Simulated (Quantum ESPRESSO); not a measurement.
# Li2O (Fm-3m): a worked LO-TO splitting

Wanted: the LO mode of Li2O (Fm-3m) from the TO mode and the field response.

Method: DFT LDA, scalar-relativistic, plane waves, PseudoDojo norm-conserving pseudopotentials, in Quantum ESPRESSO 8.0 development, patched.

### 1. Set-up

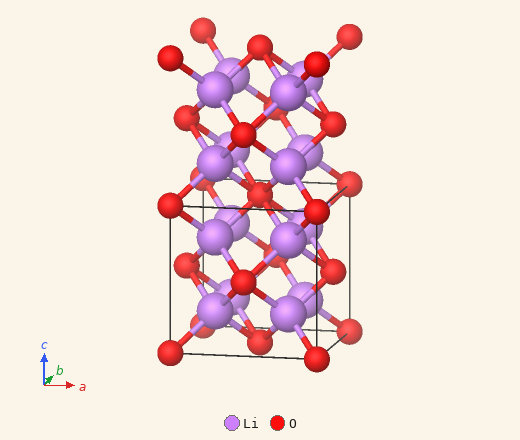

The cell as given, slightly off an axis (lithium purple, oxygen red). 1×1×2 cells are drawn. This picture shows the conventional cell, with its axes. Some periodic images of atoms are drawn too.

As a file:

```xyz
3
Lattice="-2.2455 0.0000 2.2455 0.0000 2.2455 2.2455 -2.2455 2.2455 0.0000" Properties=species:S:1:pos:R:3 pbc="T T T"
Li   -3.3683    3.3683    3.3683
Li   -1.1228    1.1228    1.1228
O     0.0000    0.0000    0.0000
```

This is the cell after its relaxation at this level of theory, not the database cell from which that began.

### 2. What the response run gave

A linear-response run on the relaxed cell, with the response to an electric field; only its zone-centre results are used. Cutoff 84 Ry, k mesh 8×8×8.

Output:

```text
[banners, grids, parts of the stress and lines that vanish by symmetry left out]
Program PHONON v.8.0dev
     Dynamical matrices for q-points given in input
     (   1q-points):
[...]
Exchange-correlation= PW
                           (   1   4   0   0   0   0   0)
[...]
kinetic-energy cut-off    =      84.0000  Ry
     charge density cut-off    =     336.0000  Ry
     convergence threshold     =      1.0E-18
[...]
Exchange-correlation= PW
                           (   1   4   0   0   0   0   0)
[...]
q = (   0.0000000   0.0000000   0.0000000 )
     49 Sym.Ops. (with q -> -q+G )
     G cutoff =  306.5151  (  16049 G-vectors)     FFT grid: ( 36, 36, 36)
     number of k points=    29
[...]
Mode symmetry, O_h (m-3m)  point group:
[...]
Dielectric constant
[...]
End of electric fields calculation
          Dielectric constant in cartesian axis
          (       2.897896325       0.000000000      -0.000000000 )
          (       0.000000000       2.897896325      -0.000000000 )
          (      -0.000000000      -0.000000000       2.897896325 )
          Effective charges (d Force / dE) in cartesian axis without acoustic sum rule applied (asr)
           atom    1  Li    Mean Z*:        0.88895
      Ex  (        0.88895        0.00000        0.00000 )
      Ey  (        0.00000        0.88895        0.00000 )
      Ez  (        0.00000        0.00000        0.88895 )
           atom    2  Li    Mean Z*:        0.88895
      Ex  (        0.88895        0.00000       -0.00000 )
      Ey  (        0.00000        0.88895       -0.00000 )
      Ez  (       -0.00000       -0.00000        0.88895 )
           atom    3  O     Mean Z*:       -1.77801
      Ex  (       -1.77801       -0.00000        0.00000 )
      Ey  (       -0.00000       -1.77801       -0.00000 )
      Ez  (        0.00000       -0.00000       -1.77801 )
          Effective charges Sum: Mean:       -0.00011
[...]
Effective charges (d Force / dE) in cartesian axis with asr applied:
           atom    1  Li    Mean Z*:        0.88899
[...]
atom    2  Li    Mean Z*:        0.88899
[...]
atom    3  O     Mean Z*:       -1.77797
[...]
Dielectric constant from finite-differences
          (       2.897844500       0.000000000       0.000000000 )
          (       0.000000000       2.897844500      -0.000000000 )
          (       0.000000000      -0.000000000       2.897844500 )
[...]
(       0.000000000       0.000000000       0.000000000 )
          (       0.000000000       0.000000000       0.000000000 )
[...]
(      -0.000000000      -0.000000000      -0.000000000 )
          (       0.000000000      -0.000000000       0.000000000 )
          (      -0.000000000      -0.000000000       0.000000000 )
          (      -0.000000000       0.000000000      -0.000000000 )
          (       0.000000000      -0.000000000       0.000000000 )
[...]
Representation #   1 modes #   1   2   3
[...]
End of self-consistent calculation
     Convergence has been achieved
     Representation #   2 modes #   4   5   6
[...]
End of self-consistent calculation
     Convergence has been achieved
     Representation #   3 modes #   7   8   9
[...]
End of self-consistent calculation
     Convergence has been achieved
[...]
Dielectric constant in cartesian axis
          (       2.897896325       0.000000000      -0.000000000 )
          (       0.000000000       2.897896325      -0.000000000 )
          (      -0.000000000      -0.000000000       2.897896325 )
          Effective charges (d Force / dE) in cartesian axis without acoustic sum rule applied (asr)
           atom    1  Li    Mean Z*:        0.88895
      Ex  (        0.88895        0.00000        0.00000 )
      Ey  (        0.00000        0.88895        0.00000 )
      Ez  (        0.00000        0.00000        0.88895 )
           atom    2  Li    Mean Z*:        0.88895
      Ex  (        0.88895        0.00000       -0.00000 )
      Ey  (        0.00000        0.88895       -0.00000 )
      Ez  (       -0.00000       -0.00000        0.88895 )
           atom    3  O     Mean Z*:       -1.77801
      Ex  (       -1.77801       -0.00000        0.00000 )
      Ey  (       -0.00000       -1.77801       -0.00000 )
      Ez  (        0.00000       -0.00000       -1.77801 )
          Effective charges Sum: Mean:       -0.00011
[...]
Effective charges (d Force / dE) in cartesian axis with asr applied:
           atom    1  Li    Mean Z*:        0.88899
[...]
atom    2  Li    Mean Z*:        0.88899
[...]
atom    3  O     Mean Z*:       -1.77797
[...]
q = (    0.000000000   0.000000000   0.000000000 )
[...]
freq (    1) =      -0.064271 [THz] =      -2.143857 [cm-1]
     freq (    2) =      -0.064271 [THz] =      -2.143857 [cm-1]
     freq (    3) =      -0.064271 [THz] =      -2.143857 [cm-1]
     freq (    4) =      14.420882 [THz] =     481.028847 [cm-1]
     freq (    5) =      14.420882 [THz] =     481.028847 [cm-1]
     freq (    6) =      14.420882 [THz] =     481.028847 [cm-1]
     freq (    7) =      16.872694 [THz] =     562.812497 [cm-1]
     freq (    8) =      16.872694 [THz] =     562.812497 [cm-1]
     freq (    9) =      16.872694 [THz] =     562.812497 [cm-1]
[...]
Mode symmetry, O_h (m-3m)  point group:
     freq (   1-   3) =         -2.1  [cm-1]   --> T_1u G_15  G_4- I
     freq (   4-   6) =        481.0  [cm-1]   --> T_1u G_15  G_4- I
     freq (   7-   9) =        562.8  [cm-1]   --> T_2g G_25' G_5+ R

   JOB DONE.
```

```
                       quantity   value
             cell volume Ω (Å³)  22.646
                 mass of Li (u)   6.940
                  mass of O (u)  15.999
     Born charge of Li, raw (e)   0.889
      Born charge of O, raw (e)  -1.778
                             ε∞   2.898
ω(TO) after the sum rule (cm⁻¹)   481.0
```

### 3. The calculation

The charges must sum to zero over the cell; taking off their mean, 0.000 e, leaves Z* = -1.778 e on O. In the polar mode O moves against the two Li, so the reduced mass is μ = 16.00 × 13.88 / 29.88 = 7.432 u.

A longitudinal wave builds up a field that adds to the restoring force: ω(LO)² = ω(TO)² + 4π Z*² / (μ Ω ε∞), in Hartree atomic units. With μ = 13548 electron masses and Ω = 152.82 bohr³ the second term is 6.6209e-06 Ha², or 318925 cm⁻² (1 Ha = 219474.6 cm⁻¹).

So ω(LO) = √(231390 + 318925) = 741.8 cm⁻¹, and by the Lyddane-Sachs-Teller relation ε₀ = ε∞ (ω(LO)/ω(TO))² = 6.89.

### 4. Check against the program

The analysis program adds the same non-analytic term to the full matrix, here for q along (1 0 0).

Output:

```text
[banners, grids, parts of the stress and lines that vanish by symmetry left out]
[banner, memory and clock lines left out]
Program DYNMAT v.8.0dev

     Reading Dynamical Matrix from file g.dyn
     ...Force constants read
     ...epsilon and Z* read
     ...Raman cross sections read

     Polarizability (A^3 units)
     multiply by 0.612508 for Clausius-Mossotti correction (not under assume_isolated = 'mt')
         3.420264    0.000000   -0.000000
         0.000000    3.420264   -0.000000
        -0.000000   -0.000000    3.420264

     IR activities are in (D/A)^2/amu units
     Raman activities are in A^4/amu units
     multiply Raman by 0.140749 for Clausius-Mossotti correction (not under assume_isolated = 'mt')

# mode   [cm-1]    [THz]      IR          Raman   depol.fact
    1     -0.00   -0.0000    0.0000         0.0000    0.6751
    2      0.00    0.0000    0.0000         0.0000    0.6520
[...]
8    562.81   16.8726    0.0000         1.4923    0.7500
    9    741.83   22.2394    9.8130         0.0000    0.7366

[end of the log left out, with the tail of the file of modes that dynmat.x writes under the same name]
```

ε₀ comes from the program's run without a direction of q.

```
    quantity  by hand  program
ω(LO) (cm⁻¹)    741.8    741.8
          ε₀     6.89     6.89
```

### 5. Summary of results

- TO mode: 481.0 cm⁻¹
- LO mode: 741.8 cm⁻¹
- static dielectric constant: 6.892

The LO mode of Li2O (Fm-3m) lies at 742 cm⁻¹, 261 cm⁻¹ above the TO mode; the formula meets the program within 0.1 cm⁻¹, as it must for a cubic crystal with one polar mode. ω(LO)² − ω(TO)² goes with Z*²/ε∞: an error of 5 % in ε∞ would move the LO mode by 10.3 cm⁻¹, and semilocal functionals tend to overestimate ε∞. These are harmonic values at zero temperature, at the volume of this functional, for the structure held cubic; stability elsewhere in the zone is no part of this calculation.

Measured cost of this study's runs, whether or not they are used above (LDA, Li2O, 3 atoms, k-mesh 8×8×8, cutoff 84 Ry), on shared hosts:

| program | run | hardware | runs | wall time |
| --- | --- | --- | --- | --- |
| Quantum ESPRESSO's pw.x | SCF | 4 MPI ranks of Intel Xeon at 2.70GHz | 1 | 4.1 s |
| Quantum ESPRESSO's ph.x | phonons by linear response | 4 MPI ranks of Intel Xeon at 2.70GHz | 1 | 1.9 min |
| Quantum ESPRESSO's dynmat.x | zone-centre modes, IR and Raman | 1 thread of Intel Xeon at 2.70GHz | 2 | 0.69 to 0.7 s each |

Each time is that of one step. Some steps read the files of earlier runs, which need not all be listed here.

[Host names and launcher messages were left out of these logs when they were recorded.]

[Logs are printed without paths, hosts, clocks, repeated set-up lines and the standing remarks that a program may print on its own settings, such as how far it seeks lower states.]

[Hosts, paths, dates, database ids (printed as entryN), source tags and the programs' standing remarks are cut or masked in the printed files.]
